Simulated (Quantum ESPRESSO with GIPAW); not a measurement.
# 25Mg shielding of MgF2 under strain

GIPAW runs (PBEsol, plane-wave PAW from pslibrary 1.0.0 recipes, cutoffs 65 and 390 Ry, one 4×4×6 mesh for all shielding runs; Quantum ESPRESSO with GIPAW, a patched development version; no spin-orbit coupling, no macroscopic shape term) on MgF2, space group Pnnm before straining. The cell below is strained equally along all axes, and the atoms are relaxed in pw.x at each strain, zero included.

```
Mg F
1.0
     4.64398    0.00000    0.00000
     0.00000    4.73495    0.00000
     0.00000    0.00000    3.09233
Mg F
2 4
Direct
  0.00000 0.00000 0.00000
  0.50000 0.50000 0.50000
  0.69761 0.69440 0.00000
  0.30239 0.30560 0.00000
  0.19761 0.80560 0.50000
  0.80239 0.19440 0.50000
```

The cell is a computed entry of the Materials Project; it need not be the form that is stable at ambient conditions.

The bonds are those of Mg (atom 1; MgF6). One row is withheld.

```
strain (%)  mean bond (Å)  σ_iso Mg (ppm)  σ_iso F (ppm)  span Mg (ppm)
        -2         1.9792          555.43         346.78           14.4
      -1.5         1.9891               ?              ?              ?
        -1         1.9989          559.36         349.02           14.7
         0         2.0187          563.16         351.18           14.9
      +0.5         2.0288          565.02         352.24           14.9
        +1         2.0384          566.79         353.23           15.2
        +2         2.0580          570.28         355.19           15.6
```

**Task.** Fit σ_iso of Mg against strain, judge whether a straight line is enough, and predict the withheld row at -1.5 %.

1. With n = 6: Σx = 0.500, Σy = 3380.04, Σx² = 10.2500, Σxy = 319.640.

2. Slope b = (nΣxy − ΣxΣy)/(nΣx² − (Σx)²) = 3.72 ppm per %, intercept a = (Σy − bΣx)/n = 563.03 ppm.

3. Residuals (run less line), in the order of the table: -0.16, +0.05, +0.13, +0.13, +0.04, -0.19 ppm. They bend in one sense; the largest is 1.3 % of the range of σ, so a line serves for most purposes and a parabola takes up the rest: σ = 563.16 + 3.714 x − 0.077 x², with residuals of 0.02 ppm or less.

4. At -1.5 % (inside the fitted range) the line gives 557.45 ppm and the parabola 557.42 ppm.

5. The run gives:

```
strain (%)  mean bond (Å)  σ_iso Mg (ppm)  σ_iso F (ppm)  span Mg (ppm)
      -1.5         1.9891          557.41         347.91           14.5
```

Prediction less run: the line misses by +0.04 ppm, the parabola by +0.01 ppm. By the parabola, a strain of +1 % changes σ of Mg by +3.64 ppm and one of −1 % by -3.79 ppm; the mean slope is +3.72 ppm per %, or 1.9 ppm for 0.01 Å of mean bond length. The shift moves the opposite way, scaled by the slope of a reference line. Over the table σ of F goes from 346.78 to 355.19 ppm. Zero strain is the database's lattice with relaxed atoms, not this functional's rest cell, and neither cutoff nor mesh was tested for the slopes. The omitted shape term, common to all sites, changes with strain too. This build of gipaw.x prints that it is not audited and that its numbers are no references by themselves. The relaxations ran on cheaper settings and stop at small residual forces, which adds noise that small residuals can't be told from. 25Mg is quadrupolar, so a real line also moves with the field gradient, which is not computed here.

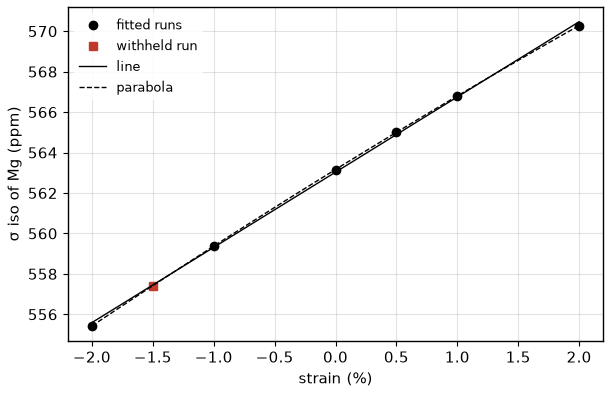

σ_iso of Mg against strain.

Measured cost of this study's runs, whether or not they are used above (PBEsol, MgF2, 6 atoms, k-mesh 4×4×6, cutoff 65 Ry), all on 4 MPI ranks of Arm Neoverse V1, shared host:

| program | run | runs | wall time |
| --- | --- | --- | --- |
| Quantum ESPRESSO's pw.x | SCF | 7 | 17 to 18 s each |
| Quantum ESPRESSO's gipaw.x | NMR shieldings | 7 | 6.2 to 6.5 min each |

Each time is that of one step. Some steps read the files of earlier runs, which need not all be listed here.

[Banner, clock, file and message-heading lines were taken out of the pw.x and gipaw.x logs.]

[Logs are printed without paths, hosts, clocks, repeated set-up lines and the standing remarks that a program may print on its own settings, such as how far it seeks lower states.]

[Hosts, paths, dates, database ids (printed as entryN), source tags and the programs' standing remarks are cut or masked in the printed files.]

[This study's Quantum ESPRESSO runs used a patched development version (8.0dev).]
